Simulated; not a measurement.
## STM study: SrPb3(100) (Pm-3m bulk, the cell from a database of computed structures, not from a measurement, 6 atomic planes (those closer than 0.6 Å count as one), 12 Å, SrPb-terminated)

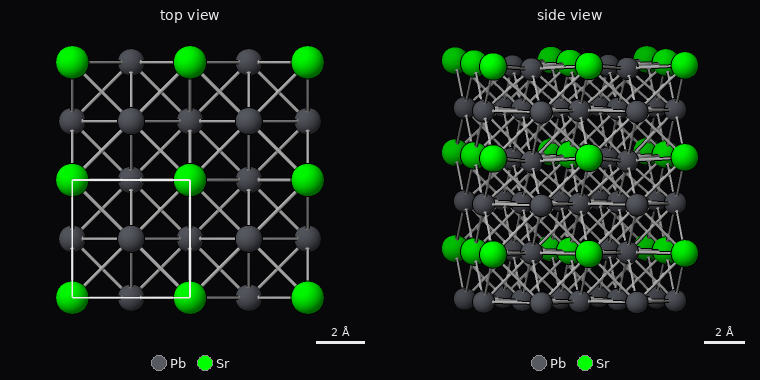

The relaxed structure from above and from the side.

All numbers here come from DFT LDA, scalar-relativistic, plane waves, PAW. Cutoff 420 eV, 12 × 12 k-points, Gaussian smearing 0.1 eV, dipole correction. The slab is a cut without reconstruction beyond its cell, at the source's lattice constants, with its lower half held fixed and the rest relaxed. No spin polarisation. Spin–orbit coupling is left out; with Pb it can shift levels and gaps. The run warns that the functional's potential is rough in the thin density of the vacuum, where the tip is; weak contrasts and barriers may feel it. On this mesh the free atoms still feel up to 0.09 eV/Å.

The STM signal is simulated in the Tersoff–Hamann approximation. Bias windows are sharp sums over the levels of the k mesh.

Input

```yaml
crystal:
  lattice:
    - [5.00482226, 0.0, 0.0]
    - [0.0, 5.00482226, 0.0]
    - [0.0, 0.0, 32.5120554753]
  atoms:
    - { symbol: Pb, position: [0.0, 0.5, 0.3075782153] }
    - { symbol: Pb, position: [0.5, 0.0, 0.3075782153] }
    - { symbol: Sr, position: [0.0, 0.0, 0.3845469311] }
    - { symbol: Pb, position: [0.5, 0.5, 0.3845469311] }
    - { symbol: Pb, position: [0.0, 0.5, 0.4615156468] }
    - { symbol: Pb, position: [0.5, 0.0, 0.4615156468] }
    - { symbol: Sr, position: [0.0, 0.0, 0.5359891007] }
    - { symbol: Pb, position: [0.5, 0.5, 0.5282887237] }
    - { symbol: Pb, position: [0.0, 0.5, 0.6087047065] }
    - { symbol: Pb, position: [0.5, 0.0, 0.6087047065] }
    - { symbol: Sr, position: [0.0, 0.0, 0.6809715365] }
    - { symbol: Pb, position: [0.5, 0.5, 0.6741765352] }
basis:
  ecutwfc: 420.0
  fft_grid_basis: typed
kpoints:
  mp_grid: { grid: [12, 12, 1] }
hamiltonian:
  xc: lda
scf:
  occupations: { method: gaussian, width: 0.1 }
output:
  forces: true
  eigenvalues: true
  band_densities:
    - { e_range: [-2.0, -1.0] }
    - { e_range: [-1.0, -0.5] }
    - { e_range: [-0.5, -0.25] }
    - { e_range: [-0.25, 0.0] }
    - { e_range: [0.0, 0.25] }
    - { e_range: [0.25, 0.5] }
    - { e_range: [0.5, 1.0] }
    - { e_range: [1.0, 1.5] }
  band_residual_tolerance: 1.0e-05
  write_potential: true
  elf: true
  write_density: true
  volumetric_format: npy
efield:
  axis: 3
  dipole_correction: true
  ramp_width: 0.04
checkpoint:
  read: start.run
  write: ck
  compress: false
  write_wavefunctions: false
  write_every: 100000
```

Launched as:

```sh
dft run input.yaml --threads 2 --pin off --max-ram 4423MiB --backend cpu --events-out ev --progress --plain --runs-dir out
```

Run time of this step alone (it restarts from the relaxed density): 100 s on 2 threads of Intel(R) Xeon(R) 6975P-C (Granite Rapids), on a shared host, peak memory 2 GiB.

### 1. One image

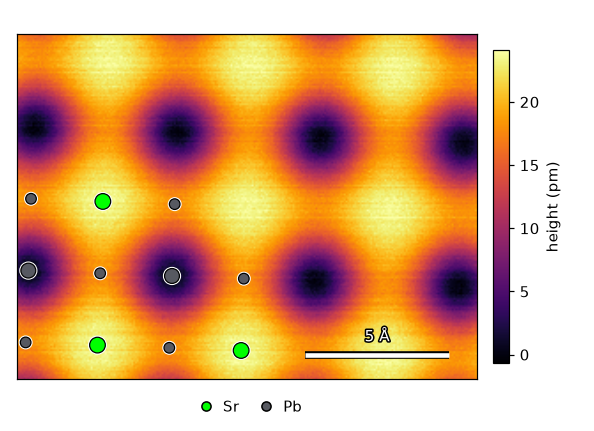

Constant-current image at a set point of 1.7 × 10⁻⁴ e/Å³ of this surface, sample bias +0.50 V. The atoms seen from above are drawn over one corner (deeper ones smaller). Noise was added to mimic a scan.

Q: Assign the bright and dark features to the surface structure.

A: The brightest spots lie over the top Sr atoms; the darkest points are over the top Pb atoms. The corrugation is 23 pm at a mean tip height of 3.5 Å.

### 2. Approach curves

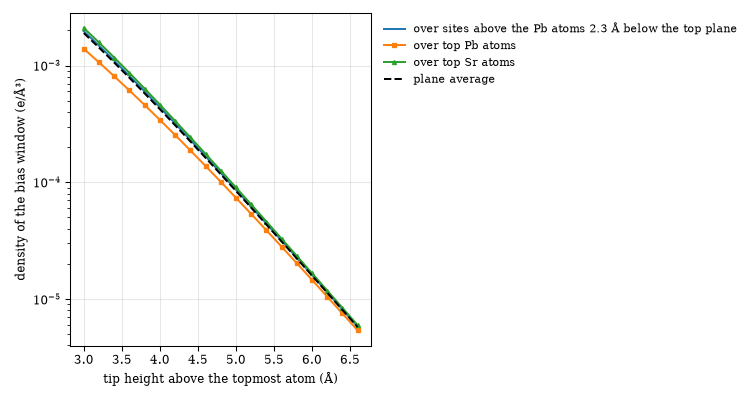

Approach curves over this surface at a sample bias of +1.00 V.

Q: How fast does the current decay, and what apparent barrier height does that imply?

A: Near 4 Å the plane average falls as exp(−1.57 z/Å), a factor of 4.8 per ångström, which gives an apparent barrier of 2.3 eV (0.952 eV Å² times the slope squared). The vacuum level lies 3.11 eV above zero bias. The upper edge of the window lies 2.11 eV under it. The curve is still bending at 4 Å, since the potential hasn't yet risen to the vacuum level: further out the slope reaches 1.69 per Å, an apparent barrier of 2.7 eV. That far value is above 2.11 eV. At 4 Å the 0.50 eV of states nearest the upper edge carry 82 % of the density.

### 3. Barrier map

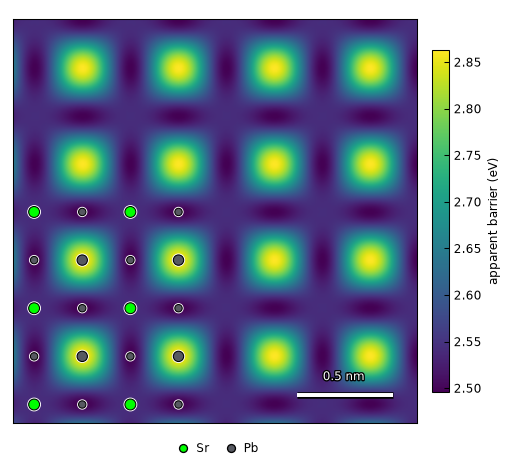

Map of the apparent barrier height, 0.952 eV Å² × (d ln I/dz)², 3.8 Å above this surface at −0.50 V; lighter colours are higher.

Q: Where is the apparent barrier highest and lowest, and over what range?

A: It is highest, 2.9 eV, over the top Pb atoms, and lowest, 2.5 eV, over the sites above the Pb atoms 2.3 Å below the top plane. The vacuum level lies 3.11 eV above zero bias.

### 4. Bias series

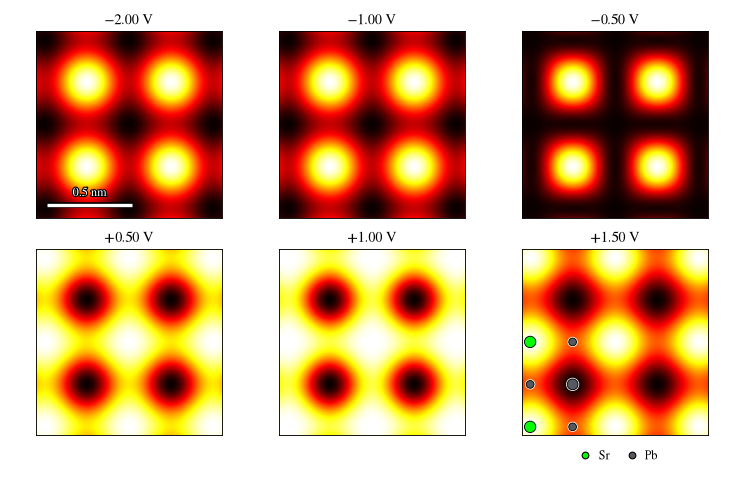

Constant-height images of this surface at 6 sample biases, each on its own colour scale; the last has the atoms seen from above drawn over one corner (deeper ones smaller).

Q: How do the images change with bias?

A:
```tsv
bias	height (Å)	bright/dark	brightest over
−2.00 V	3.5	1.7	top Pb atoms
−1.00 V	3.5	1.6	top Pb atoms
−0.50 V	3.5	1.2	top Pb atoms
+0.50 V	3.5	1.4	top Sr atoms
+1.00 V	3.5	1.4	top Sr atoms
+1.50 V	3.5	1.7	top Sr atoms
```

The slab has states at the Fermi level, so this model gives a current down to small biases. Its work function (top face) is 3.11 eV.

The weakest contrasts here depend on the k mesh and on the tip.
